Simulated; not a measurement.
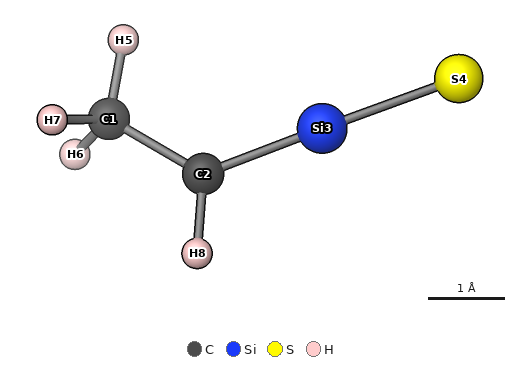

The input geometry (ball-and-stick view, seen at a tilt; atoms are numbered from 1 in the order of the input). Bond lengths as drawn: C–C 1.50 Å, C–H 1.09 Å, C–Si 1.69 Å and S–Si 1.93 Å.

Single-point calculation, with input and output: C₂H₄SSi

C₂H₄SSi, computed with RKS B3LYP-D4/def2-TZVPP.

The geometry is a minimum found at another level. The geometry comes from this level: PBE0-D4/def2-TZVP.

Input:
```yaml
crystal:
  periodic: [false, false, false]
  atoms:
    - {symbol: C, position_ang: [0.233850, 1.062476, 0.371862]}
    - {symbol: C, position_ang: [-0.240099, -0.362726, 0.381139]}
    - {symbol: Si, position_ang: [-0.213078, -1.483952, -0.880851]}
    - {symbol: S, position_ang: [-0.196107, -2.784219, -2.303065]}
    - {symbol: H, position_ang: [0.633207, 1.363355, -0.597849]}
    - {symbol: H, position_ang: [-0.583056, 1.749140, 0.614455]}
    - {symbol: H, position_ang: [1.025042, 1.217515, 1.111944]}
    - {symbol: H, position_ang: [-0.659779, -0.761590, 1.302364]}
basis:
  gaussian: {orbitals: def2-TZVPP}
hamiltonian: {xc: {name: B3LYP}, dispersion: d4}
```

Command:
```bash
dft run in.yaml --threads 2 --pin off --events-out ev --progress --plain --max-ram 4352MiB
```

The program's output:
```
Functional definition: B3LYP
  name "B3LYP"
  cite "Stephens, Devlin, Chabalowski & Frisch, J. Phys. Chem. 98, 11623 (1994) doi:10.1021/j100096a001"
  cite "Becke, Phys. Rev. A 38, 3098 (1988) doi:10.1103/PhysRevA.38.3098"
  cite "Lee, Yang & Parr, Phys. Rev. B 37, 785 (1988) doi:10.1103/PhysRevB.37.785"
  cite "Vosko, Wilk & Nusair, Can. J. Phys. 58, 1200 (1980) doi:10.1139/p80-159"
  parameter a0 = 0.2
  parameter ax = 0.72
  parameter ac = 0.81
  exchange = (1 - a0 - ax)*slater_x + ax*b88_x + a0*exact_x
  correlation = (1 - ac)*vwn_rpa_c + ac*lyp_c
1183 factors; their error is unknown
mean field evaluation 1: about -20840.4455 eV, gradient 7.2e1 eV
mean field evaluation 2: about -20785.1176 eV, gradient 1.4e2 eV
mean field evaluation 4: about -20852.0628 eV, gradient 2.2e1 eV
mean field evaluation 8: about -20853.3863 eV, gradient 1.6e-1 eV
mean field evaluation 16: about -20853.3932 eV, gradient 1.3e-4 eV
mean field -20853.39315621 eV, -766.3480635531 hartree, gradient 6.2e-5 eV, S^2 0.000000; 0 other end points of the search recorded, 0 dependent functions left out
reference -20853.39341681 eV, -766.3480731300 hartree; 23, 23 occupied and 179, 179 virtual orbitals, 1183 factors
Total energy: -20853.68500834 eV, -766.3587889212 hartree
```

Key numbers:

- outcome: converged
- total energy: −20853.6850 eV
- mean-field energy: −20853.3934 eV
- dispersion energy: −0.2916 eV
- SCF solution under orbital rotations: stable
- hardware: 2 threads of Arm Neoverse V2, 95 GiB of memory available, shared host
- wall time: 3.1 s (CPU time 5.9 s)
- peak memory: 0.33 GiB
